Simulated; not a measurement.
# Neighbours in K₂TiCl₆, shell by shell

K₂TiCl₆, cubic, space group Fm3̄m (No. 225), a = 10.039 Å. This is the relaxed structure, by PBE.

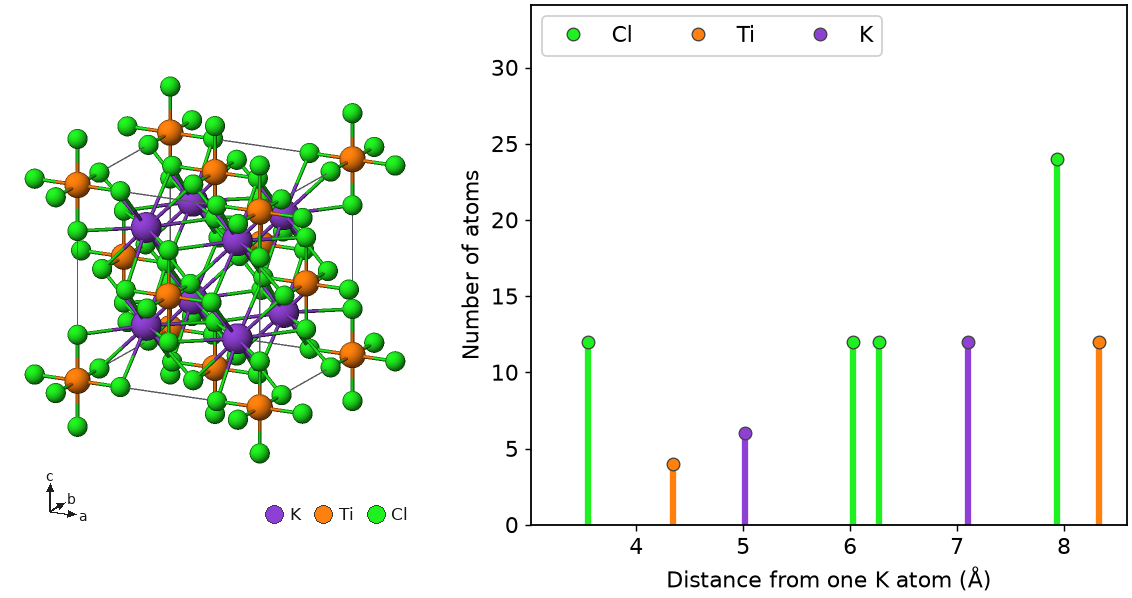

Counting outward from one K, the atoms come in shells: 12 Cl at 3.55 Å, 4 Ti at 4.35 Å, 6 K at 5.02 Å and 12 Cl at 6.02 Å. These are the distances at which a pair distribution function of the crystal peaks. The nearest other K atoms lie 5.02 Å away, 1.41 times as far as the first shell.

| distance (Å) | element | atoms |
| --- | --- | --- |
| 3.553 | Cl | 12 |
| 4.347 | Ti | 4 |
| 5.020 | K | 6 |
| 6.025 | Cl | 12 |
| 6.272 | Cl | 12 |
| 7.099 | K | 12 |
| 7.938 | Cl | 24 |
| 8.324 | Ti | 12 |

The run says nothing on whether this crystal structure is the stable one.

Run time: 9.5 s on 1 thread of AMD EPYC 9R45 (Zen 5), shared host (cell relaxation, PBE, K2TiCl6, 9 atoms, k-mesh 5×5×5, cutoff 420 eV).
